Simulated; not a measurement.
## Geometry relaxation, with input and output: TaN

- system: TaN (2 atoms in the cell)
- method: DFT PBEsol, scalar-relativistic, plane waves, PAW, no spin polarisation

The structure derives from an entry of the Crystallography Open Database. It belongs to a series of runs on one base structure; here: film's bulk on the substrate's plane, third vector and atoms relaxed.

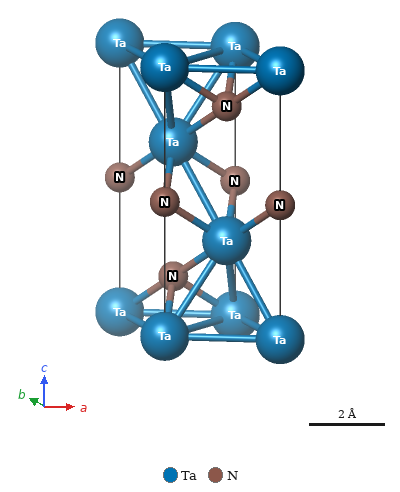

The starting structure (ball-and-stick view of the cell 3 times as large as that of the calculation, set on its symmetry axes, seen slightly off an axis). Near neighbours in the crystal (not all of them lie inside the picture): Ta has 6 N at 2.20 Å and 12 Ta at 3.07 to 3.14 Å; N has 6 Ta at 2.20 Å.

The input
```yaml
crystal:
  lattice:
    - [3.1393032032, 0.0, 0.0]
    - [-1.5696516016, 2.7187163241, 0.0]
    - [1.5696516016, 0.9062387747, 2.4826970658]
  atoms:
    - { symbol: Ta, position: [0.0, 0.0, 0.0] }
    - { symbol: "N", position: [0.0, 0.5, 0.5] }
basis:
  ecutwfc: 420
kpoints:
  mp_grid: { grid: [12, 12, 14] }
hamiltonian:
  xc: pbesol
scf:
  occupations: { method: gaussian, width: 0.1 }
output:
  forces: true
  stress: true
  eigenvalues: true
  write_density: true
  write_potential: true
  elf: true
  volumetric_format: npy
relax:
  adjacent_minimum: "off"
  f_tol: 0.01
  max_steps: 50
  cell: { fix: [a, b, gamma], stress_tol: 0.1 }
```

Run as:
```bash
dft run input.yaml --threads 2 --pin off --max-ram 5120MiB --backend cpu --events-out ev --progress --plain --runs-dir out
```

The program's output
```
Warning: crystal.symmetry: narrowed to the stabiliser of the k-point mesh — unitary ops 12 → 4; excluded 8 operations that carry a point of the 12×12×14 mesh (shift [0, 0, 0]) off the mesh (the run samples exactly the mesh kpoints.mp_grid names, as under crystal.symmetry.detect: false, and its converged state has the mesh's symmetry, not the crystal's; ε∞, the Born charges and the force constants of a linear response (`dielectric:` by the response, `phonons.method: dfpt`) are averaged over those of the crystal's operations that the state keeps within a tolerance, where `mesh_tensors`, `unaveraged_element` or `gamma_mean_max_change_ev_ang2` stands beside them; a row that `dielectric.field_direction` solves alone is averaged likewise, with nothing beside; a Γ-centred mesh of equal divisions is mapped onto itself by every operation and keeps the whole group, as does a half-shifted one under kpoints.further_shifts: images)
Engine: dft, aarch64-unknown-linux-gnu
Pseudopotentials: kind: paw
Pseudopotential: Ta, paw, valence charge 13, recommended cutoff 420 eV (normal), Ta.paw
Pseudopotential: N, paw, valence charge 5, recommended cutoff 420 eV (normal), N.paw
Functional definition: PBEsol
  exchange = pbesol_x
  correlation = pbesol_c
Crystal: 2 atoms, lattice volume = 21.190 Å³
Basis set: ecut = 420 eV, 411 PW (Γ), exchange–correlation on 48×48×48 points (8 copies of the dense FFT grid, shifted against one another)
Bands: 13, of which v1, the nominal top of the filled ones, is band 9 counted from 1 (8 counted from 0)
Symmetry: 4 space group operations
k-points: 554 of 2016
Non-local potential: Ta, projectors of the file, l = 0: 3, l = 1: 2, l = 2: 2, l = 3: 1
Non-local potential: N, projectors of the file, l = 0: 2, l = 1: 2, l = 2: 1
PAW form: soft (Blöchl's): semilocal exchange-correlation on the pseudo side does not see the compensation charge
PAW frozen core: Ta, regenerated for the run's functional, and the local potential with it (the file was generated under x = pbe(κ = 0.804, μ = 0.2195149727645171), c = pbe(β = 0.06672455060314922))
PAW frozen core: N, regenerated for the run's functional, and the local potential with it (the file was generated under x = pbe(κ = 0.804, μ = 0.2195149727645171), c = pbe(β = 0.06672455060314922))
PAW one-centre angular grid: Ta, 590 points (default); XC on 64 Gauss nodes
PAW one-centre angular grid: N, 110 points (default); XC on 64 Gauss nodes
Initial density: superposition of atomic densities (neutral atoms: chi_scale 0, normalization atom), corrected by the library's trained network
Initial wavefunctions: pseudopotential atomic-orbital guess
Functional: x = pbesol(κ = 0.804, μ = 0.12345679012345678), c = pbesol(β = 0.046)
SCF iter   1: F=—  HF=-10187.064999 eV  |F-HF|=—  |Δ(HF+E_count)|=         —  Δρ=1.41e-2  dr2=4.33e-2  ethr=1.77e-3  ⟨swp⟩=5.5  Hψ=85087  notcnv=0  defer=362
automatic band count: the SCF goes on with 17 bands, as 13 were too few: the levels above may hold too much charge
preconditioner: auto → none  [metal: Δε(μ)=0.008 eV  Ē_g=15.507 eV  σ=0.100 eV  W_gap=0.04  n_scr=8 (ndim 8)  ℏωp=25.5 eV  f_vac=0.000  D(μ)=0.87/eV (n_scr^D=8)  sad-step TF]
SCF iter   2: F=—  HF=-10187.058920 eV  |F-HF|=—  |Δ(HF+E_count)|=   6.08e-3  Δρ=9.18e-3  dr2=2.01e-2  ethr=2.41e-4  ⟨swp⟩=1.0  Hψ=13850  notcnv=0  defer=365
SCF iter   3: F=—  HF=-10187.054101 eV  |F-HF|=—  |Δ(HF+E_count)|=   4.82e-3  Δρ=8.88e-4  dr2=1.26e-4  ethr=1.11e-4  ⟨swp⟩=2.1  Hψ=9857  notcnv=0  defer=365
SCF iter   4: F=—  HF=-10187.054034 eV  |F-HF|=—  |Δ(HF+E_count)|=   6.68e-5  Δρ=1.10e-4  dr2=3.12e-6  ethr=6.98e-7  ⟨swp⟩=2.3  Hψ=12479  notcnv=0  defer=366
SCF iter   5: F=—  HF=-10187.054034 eV  |F-HF|=—  |Δ(HF+E_count)|=   7.44e-7  Δρ=1.48e-5  dr2=1.87e-8  ethr=1.74e-8  ⟨swp⟩=2.7  Hψ=12337  notcnv=0  defer=366
SCF iter   6: F=-10187.054034 eV  HF=-10187.054034 eV  |F-HF|=2.55e-10  |Δ(HF+E_count)|=   3.19e-9  Δρ=1.95e-6  dr2=1.52e-10  ethr=1.04e-10  ⟨swp⟩=9.1  Hψ=55743  notcnv=0
SCF 1 converged in 6 iterations: F = -10187.054034 eV  dr2 = 1.52e-10
  greatest PAW one-centre occupation: 1.000 electrons in one spin orbital (limit 2), on the Ta atom at site 0 (counted from 0), in its partial waves of l = 0
relax step   1: F+E_penalty+E_count = -10187.05403369 eV  Δ(F+E_penalty+E_count) = +0.000e0 eV  max|allowed force component| = 1.578e-30 eV/Å  Δτ_max = 0.0000 Å  P = -4.028 GPa  Ω = 21.190 Å³  fix = [a, b, gamma]  reactions: a -6.268, b -4.349 GPa; gamma +1.108 GPa/rad  (6 SCF iters, dr2 threshold 1.00e-7 eV, accepted)
Crystal: 2 atoms, lattice volume = 21.095 Å³
Bands: 17, of which v1, the nominal top of the filled ones, is band 9 counted from 1 (8 counted from 0)
Initial density: handed on by an earlier stage of this run
Initial wavefunctions: those handed on with the density
iter 1 solved again at ethr=8.65e-7 eV; its pass at ethr=3.10e-3 eV (dr2=1.56e-4 eV) is discarded
SCF iter   1: F=—  HF=-10187.054629 eV  |F-HF|=—  |Δ(HF+E_count)|=         —  Δρ=9.14e-4  dr2=1.70e-4  ethr=8.65e-7  ⟨swp⟩=2.0  Hψ=54731  notcnv=0
preconditioner: auto → none  [metal: Δε(μ)=0.003 eV  Ē_g=15.626 eV  σ=0.100 eV  W_gap=0.01  n_scr=8 (ndim 8)  ℏωp=25.6 eV  f_vac=0.000  D(μ)=0.87/eV (n_scr^D=8)]
SCF iter   2: F=—  HF=-10187.054585 eV  |F-HF|=—  |Δ(HF+E_count)|=   4.42e-5  Δρ=3.23e-4  dr2=2.21e-5  ethr=8.65e-7  ⟨swp⟩=1.2  Hψ=10051  notcnv=0
SCF iter   3: F=—  HF=-10187.054579 eV  |F-HF|=—  |Δ(HF+E_count)|=   5.44e-6  Δρ=6.04e-5  dr2=7.50e-7  ethr=1.23e-7  ⟨swp⟩=1.2  Hψ=9910  notcnv=0
iter 4 did not close the SCF: its close was put off for the readings that it lacked (scf_convergence_deferred on its scf_iter line)
SCF iter   4: F=-10187.054579 eV  HF=-10187.054579 eV  |F-HF|=4.46e-9  |Δ(HF+E_count)|=   1.34e-7  Δρ=7.69e-6  dr2=8.24e-9  ethr=4.17e-9  ⟨swp⟩=1.2  Hψ=10030  notcnv=0
iter 5 did not close the SCF: its close was put off for the readings that it lacked (scf_convergence_deferred on its scf_iter line)
SCF iter   5: F=-10187.054579 eV  HF=-10187.054579 eV  |F-HF|=5.46e-11  |Δ(HF+E_count)|=   3.44e-9  Δρ=9.33e-7  dr2=9.78e-11  ethr=4.58e-11  ⟨swp⟩=2.1  Hψ=12634  notcnv=0
SCF iter   6: F=-10187.054579 eV  HF=-10187.054579 eV  |F-HF|=1.82e-12  |Δ(HF+E_count)|=  1.27e-11  Δρ=2.63e-7  dr2=8.06e-12  ethr=1.00e-12  ⟨swp⟩=4.1  Hψ=35957  notcnv=0
SCF 2 converged in 6 iterations: F = -10187.054579 eV  dr2 = 8.06e-12
relax step   2: F+E_penalty+E_count = -10187.05457901 eV  Δ(F+E_penalty+E_count) = -5.453e-4 eV  max|allowed force component| = 6.212e-30 eV/Å  Δτ_max = 0.0000 Å  P = -2.465 GPa  Ω = 21.095 Å³  energy of the carried Pulay correction = +3.041e-4 eV  fix = [a, b, gamma]  reactions: a -4.781, b -3.290 GPa; gamma +0.861 GPa/rad  (6 SCF iters, dr2 threshold 2.00e-7 eV, accepted)
Crystal: 2 atoms, lattice volume = 21.124 Å³
iter 1 solved again at ethr=8.74e-8 eV; its pass at ethr=3.10e-3 eV (dr2=1.57e-5 eV) is discarded
SCF iter   1: F=—  HF=-10187.054552 eV  |F-HF|=—  |Δ(HF+E_count)|=         —  Δρ=2.89e-4  dr2=1.71e-5  ethr=8.74e-8  ⟨swp⟩=2.0  Hψ=50039  notcnv=0
preconditioner: auto → none  [metal: Δε(μ)=0.002 eV  Ē_g=15.604 eV  σ=0.100 eV  W_gap=0.01  n_scr=8 (ndim 8)  ℏωp=25.5 eV  f_vac=0.000  D(μ)=0.87/eV (n_scr^D=8)]
SCF iter   2: F=—  HF=-10187.054548 eV  |F-HF|=—  |Δ(HF+E_count)|=   4.46e-6  Δρ=1.02e-4  dr2=2.20e-6  ethr=8.74e-8  ⟨swp⟩=1.2  Hψ=10041  notcnv=0
iter 3 did not close the SCF: its close was put off for the readings that it lacked (scf_convergence_deferred on its scf_iter line)
SCF iter   3: F=-10187.054547 eV  HF=-10187.054547 eV  |F-HF|=5.23e-8  |Δ(HF+E_count)|=   5.47e-7  Δρ=1.91e-5  dr2=7.53e-8  ethr=1.22e-8  ⟨swp⟩=1.2  Hψ=9923  notcnv=0
iter 4 did not close the SCF: its close was put off for the readings that it lacked (scf_convergence_deferred on its scf_iter line)
SCF iter   4: F=-10187.054547 eV  HF=-10187.054547 eV  |F-HF|=4.58e-10  |Δ(HF+E_count)|=   1.35e-8  Δρ=2.44e-6  dr2=8.31e-10  ethr=4.18e-10  ⟨swp⟩=1.2  Hψ=10017  notcnv=0
iter 5 did not close the SCF: its close was put off for the readings that it lacked (scf_convergence_deferred on its scf_iter line)
SCF iter   5: F=-10187.054547 eV  HF=-10187.054547 eV  |F-HF|=5.46e-12  |Δ(HF+E_count)|=  3.66e-10  Δρ=2.90e-7  dr2=9.17e-12  ethr=4.62e-12  ⟨swp⟩=2.1  Hψ=12607  notcnv=0
SCF iter   6: F=-10187.054547 eV  HF=-10187.054547 eV  |F-HF|=3.64e-12  |Δ(HF+E_count)|=  1.82e-12  Δρ=7.73e-8  dr2=6.40e-13  ethr=1.00e-12  ⟨swp⟩=4.0  Hψ=33264  notcnv=0
SCF 3 converged in 6 iterations: F = -10187.054547 eV  dr2 = 6.40e-13
relax step   3: F+E_penalty+E_count = -10187.05454730 eV  Δ(F+E_penalty+E_count) = +3.171e-5 eV  max|allowed force component| = 0.000e0 eV/Å  Δτ_max = 0.0000 Å  P = -2.956 GPa  Ω = 21.124 Å³  energy of the carried Pulay correction = +2.091e-4 eV  fix = [a, b, gamma]  reactions: a -5.264, b -3.600 GPa; gamma +0.961 GPa/rad  (6 SCF iters, dr2 threshold 2.00e-7 eV, accepted)
Initial wavefunctions: pseudopotential atomic-orbital guess (no wavefunctions were taken with the density)
iter 1 solved again at ethr=2.86e-8 eV; its pass at ethr=3.10e-3 eV (dr2=5.15e-6 eV) is discarded
SCF iter   1: F=—  HF=-10187.054347 eV  |F-HF|=—  |Δ(HF+E_count)|=         —  Δρ=2.19e-5  dr2=1.39e-8  ethr=2.86e-8  ⟨swp⟩=3.2  Hψ=72550  notcnv=0
preconditioner: auto → none  [metal: Δε(μ)=0.002 eV  Ē_g=15.605 eV  σ=0.100 eV  W_gap=0.01  n_scr=8 (ndim 8)  ℏωp=25.5 eV  f_vac=0.000  D(μ)=0.87/eV (n_scr^D=8)]
SCF iter   2: F=—  HF=-10187.054347 eV  |F-HF|=—  |Δ(HF+E_count)|=   5.01e-7  Δρ=1.05e-5  dr2=2.59e-9  ethr=7.75e-11  ⟨swp⟩=2.1  Hψ=12072  notcnv=0
iter 3 did not close the SCF: its close was put off for the readings that it lacked (scf_convergence_deferred on its scf_iter line)
SCF iter   3: F=-10187.054347 eV  HF=-10187.054347 eV  |F-HF|=4.00e-11  |Δ(HF+E_count)|=   5.08e-9  Δρ=8.71e-7  dr2=2.19e-11  ethr=1.44e-11  ⟨swp⟩=2.0  Hψ=11648  notcnv=0
iter 4 did not close the SCF: its close was put off for the readings that it lacked (scf_convergence_deferred on its scf_iter line)
SCF iter   4: F=-10187.054347 eV  HF=-10187.054347 eV  |F-HF|=3.64e-12  |Δ(HF+E_count)|=  4.37e-11  Δρ=7.03e-8  dr2=4.47e-13  ethr=1.00e-12  ⟨swp⟩=1.0  Hψ=9420  notcnv=0
iter 5 did not close the SCF: its close was put off for the readings that it lacked (scf_convergence_deferred on its scf_iter line)
SCF iter   5: F=-10187.054347 eV  HF=-10187.054347 eV  |F-HF|=1.82e-12  |Δ(HF+E_count)|=    0.00e0  Δρ=1.15e-8  dr2=1.31e-14  ethr=1.00e-12  ⟨swp⟩=1.0  Hψ=9418  notcnv=0
iter 6 did not close the SCF: its close was put off for the readings that it lacked (scf_convergence_deferred on its scf_iter line)
SCF iter   6: F=-10187.054347 eV  HF=-10187.054347 eV  |F-HF|=7.28e-12  |Δ(HF+E_count)|=  1.82e-12  Δρ=2.72e-9  dr2=1.68e-15  ethr=1.00e-12  ⟨swp⟩=1.0  Hψ=9418  notcnv=0
SCF iter   7: F=-10187.054347 eV  HF=-10187.054347 eV  |F-HF|=1.82e-12  |Δ(HF+E_count)|=    0.00e0  Δρ=4.38e-10  dr2=3.92e-17  ethr=1.00e-12  ⟨swp⟩=2.2  Hψ=25127  notcnv=0
SCF 4 converged in 7 iterations: F = -10187.054347 eV  dr2 = 3.92e-17
relax step   4: F+E_penalty+E_count = -10187.05434705 eV  Δ(F+E_penalty+E_count) = +2.002e-4 eV  max|allowed force component| = 0.000e0 eV/Å  Δτ_max = 0.0000 Å  P = -2.972 GPa  Ω = 21.124 Å³  fix = [a, b, gamma]  reactions: a -5.275, b -3.607 GPa; gamma +0.963 GPa/rad  stress off target by 6.72e-2 GPa on what of the cell is left free  SCF on the basis re-selected at this cell (its energy is not comparable with the rows above)  (7 SCF iters)
```

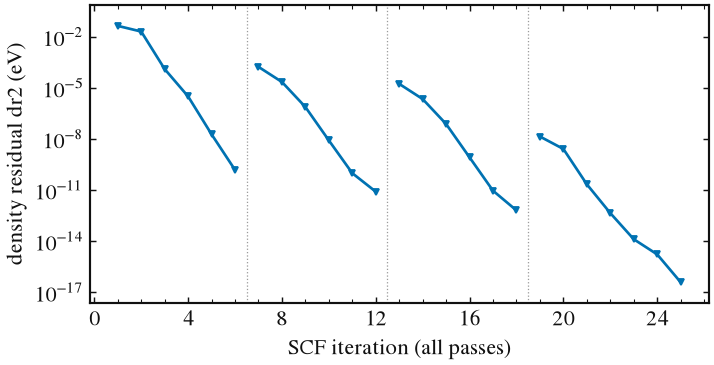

Convergence of the self-consistent field: density residual dr2 against the SCF iteration. The dotted lines part the SCF passes of the relaxation: geometry steps, rejected trials and re-solves on a re-selected basis. The passes take 6, 6, 6 and 7 iterations.

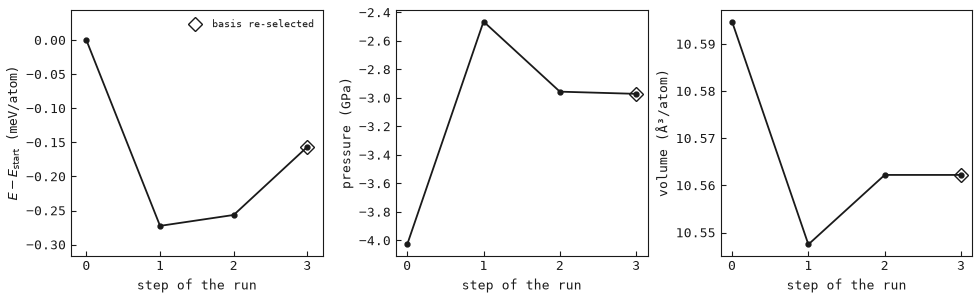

Progress of the relaxation, step by step (the first geometry is step 0 here and step 1 in the log). Over 2 geometry steps the energy falls by 0.3 meV per atom. All forces vanish by symmetry, so only the cell relaxes. The pressure goes from −4.03 to −2.97 GPa. No atom moves by more than 0.005 Å relative to the cell. The volume changes by −0.3 %, with a 3.074 → 3.067 Å (−0.2 %), b = c 3.074 → 3.068 Å (−0.2 %), α 61.4° → 61.5°, β 61.4° → 61.6°, γ 61.4° → 61.6°. Among the contacts that change: Ta1–Ta1 3.074 → 3.068 Å. The space group stays R-3m (No. 166). A last SCF at the same geometry on a re-selected plane-wave basis shifts the energy by +0.1 meV per atom. (Atoms are counted from 1 in the order of the input.)

```
basis re-selected at this cell: Δ(F+E_penalty+E_count) = +2.002e-4 eV, ΔP = -0.015 GPa vs the last step (what re-selecting the basis moved, of the pressure what is left beyond the Pulay correction that the steps carried, after the strain that the cell walked since its last selection, with what the two solves' SCF thresholds leave and, on support functions, any second-order correction that the steps lacked; it is no measure of the basis error at this ecutwfc). This SCF's stress stands 6.72e-2 GPa from its target on what of the cell is left free (relax.cell.stress_tol is 1.00e-1 GPa) and its largest allowed force component is 0.00e0 eV/Å (relax.f_tol is 1.00e-2 eV/Å): within both
SCF converged after 7 iterations
Free energy (F): -10187.054347 eV
Harris-Foulkes:  -10187.054347 eV  (|F-HF|=1.82e-12)
Internal energy: -10187.049980 eV  (E = F + TS)
E sigma→0 (E₀):  -10187.052164 eV
Entropy (-TS):   -0.004367 eV (-2.183 meV/atom)
Fermi energy:    21.677780 eV
--- Per-component energies (eV) ---
  E_band       = -44.141261
  E_kinetic    = 500.945008
  E_local      = -580.247368  (includes V_loc(G=0)·N_el)
  E_nonlocal   = 62.836216
  E_hartree    = 194.737856
  E_xc         = -278.218575
  E_vxc        = -282.111255  (∫ρ·V_xc dr)
  E_paw        = -8395.493270  (= ΣΔE_a)
  E_vpaw       = -135.039775  (= ΣTr[D̂ρ^β])
  E_aug_tail   = 0.000202  (compensation charges beyond the density's cutoff)
  E_ewald      = -1691.851794
  E_core_change = 0.241745  (= ΣΔE_core)
  E_smearing   = -0.004367  (= −TS)
  E_closure    = 0.000000  (closes the sum)
  Σ components = -10187.054347   (vs F -10187.054347, Δ=0.00e0)
--- Forces (eV/Å), atoms counted from 1 ---
  atom   1  Ta     0.00000000     0.00000000     0.00000000
  atom   2  N      0.00000000     0.00000000     0.00000000
  max |Σ_I F_I| component: 0.00e0 eV/Å
--- Stress (GPa, compression-positive) ---
       -4.407007       0.058888      -0.040489
        0.058888      -4.475006      -0.023376
       -0.040489      -0.023376      -0.033252
  P = ⅓ Tr σ = -2.9718 GPa (-29.718 kbar)
--- Band table (eV; the first three rows and the last of 554) ---
  k-point 0: bands = ["-47.7097", "-13.9810", "-13.9792", "-13.9057", "2.8465", "17.8129", "17.8131", "18.0071", "19.3489", "19.3495", "19.9023", "21.7465", "21.7504", "23.3058", "30.8411", "45.7462", "45.7526"]
  k-point 1: bands = ["-47.7063", "-13.9862", "-13.9845", "-13.9563", "2.9760", "17.3587", "17.3590", "17.4131", "19.5516", "19.5520", "20.0496", "22.2844", "22.2884", "23.7190", "31.2870", "44.5233", "44.9461"]
  k-point 2: bands = ["-47.6969", "-14.0956", "-14.0007", "-13.9991", "3.3458", "16.1801", "16.4792", "16.4800", "20.0397", "20.0399", "20.2780", "23.5137", "23.5183", "24.6873", "32.4746", "42.0403", "43.0750"]
  k-point 553: bands = ["-47.6531", "-14.8434", "-14.0448", "-14.0062", "5.9141", "11.2300", "13.9564", "14.3061", "23.2614", "23.3083", "24.1890", "25.5253", "29.1607", "29.3137", "33.2566", "33.4171", "34.1153"]
--- Relaxed structure (3 steps of the walk, 3 accepted, 1 SCFs on fresh bases) ---
  F+E_penalty+E_count = -10187.05434705 eV   max|allowed force component| = 0.000e0 eV/Å   (the final SCF, on the basis selected at the relaxed cell)
  cell:  # Å, volume = 21.1244 Å³
    - [3.1393031392647006, -3.6895375994879025e-8, -0.000633428944214983]
    - [-1.5696516015846833, 2.71871632412653, -5.93330733333991e-17]
    - [1.569150615912548, 0.9059495304961759, 2.4746518319299904]
  atoms:
    - { symbol: Ta, position: [-4.792887694101949e-37, -5.0978941156238473e-57, -2.039157646249539e-56] }
    - { symbol: N, position: [0.0, 0.5000000000000002, 0.5000000000000001] }
```

Trajectory as extended XYZ (Å, eV, eV/Å), 4 frames, from step=1 to step=4
```
2
Lattice="3.1393 0.0000 0.0000 -1.5697 2.7187 0.0000 1.5697 0.9062 2.4827" Properties=species:S:1:pos:R:3:forces:R:3 step=1 energy=-10187.05403 pressure_GPa=-4.03
Ta    0.0000    0.0000    0.0000    0.0000   0.0000   0.0000
N     0.0000    1.8125    1.2413    0.0000   0.0000   0.0000
2
Lattice="3.1393 0.0000 -0.0004 -1.5697 2.7187 0.0000 1.5693 0.9060 2.4713" Properties=species:S:1:pos:R:3:forces:R:3 step=2 energy=-10187.05458 pressure_GPa=-2.46
Ta    0.0000    0.0000    0.0000    0.0000   0.0000   0.0000
N    -0.0002    1.8124    1.2357    0.0000   0.0000   0.0000
2
Lattice="3.1393 0.0000 -0.0006 -1.5697 2.7187 0.0000 1.5692 0.9060 2.4747" Properties=species:S:1:pos:R:3:forces:R:3 step=3 energy=-10187.05455 pressure_GPa=-2.96
Ta    0.0000    0.0000    0.0000    0.0000   0.0000   0.0000
N    -0.0003    1.8123    1.2373    0.0000   0.0000   0.0000
2
Lattice="3.1393 0.0000 -0.0006 -1.5697 2.7187 0.0000 1.5692 0.9060 2.4747" Properties=species:S:1:pos:R:3:forces:R:3 step=4 energy=-10187.05435 pressure_GPa=-2.97
Ta    0.0000    0.0000    0.0000    0.0000   0.0000   0.0000
N    -0.0003    1.8123    1.2373    0.0000   0.0000   0.0000
```

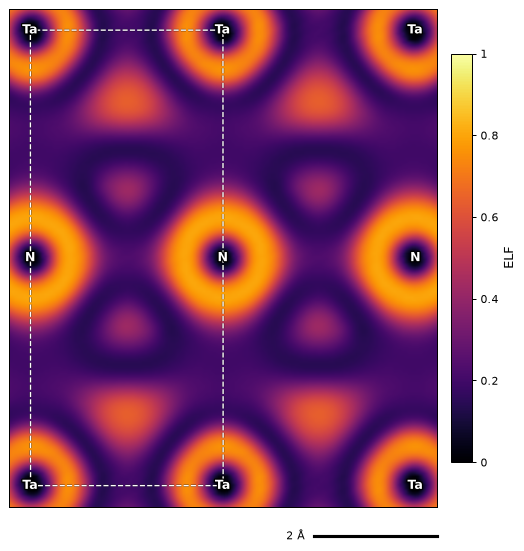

Electron localisation function on the (010) plane of the conventional cell. Ta–Ta (3.14 Å): the ELF is about 0.20 at the midpoint; no shared electron pair. The strong features right at Ta lie inside the PAW spheres (semicore, d or f shells) and say nothing about bonding. The fields are those of the smooth PAW valence density.

Results in brief

| quantity | value |
| --- | --- |
| outcome | converged |
| space group (tolerance 0.01 Å) | R-3m (166) |
| electrons treated | 18 |
| free energy | −10187.0543 eV |
| Fermi energy | 21.678 eV |
| gap on the k-point mesh | none (metallic) |
| pressure | −2.97 GPa |
| final volume | 21.12 Å³ |
| largest force (length of the vector) at the end | under 0.001 eV/Å |
| final cell | a = 3.139 Å, b = 3.139 Å, c = 3.067 Å, α = 90.00°, β = 59.24°, γ = 120.00° |
| hardware | 2 threads of Arm Neoverse V2, 128 GiB of memory available, shared host |
| wall time | 25 s (CPU time 48 s) |
| peak memory | 0.49 GiB |

Notes

The program warns: the k-point mesh lowers the symmetry that the run can use. Spin–orbit coupling is left out, which matters for Ta.
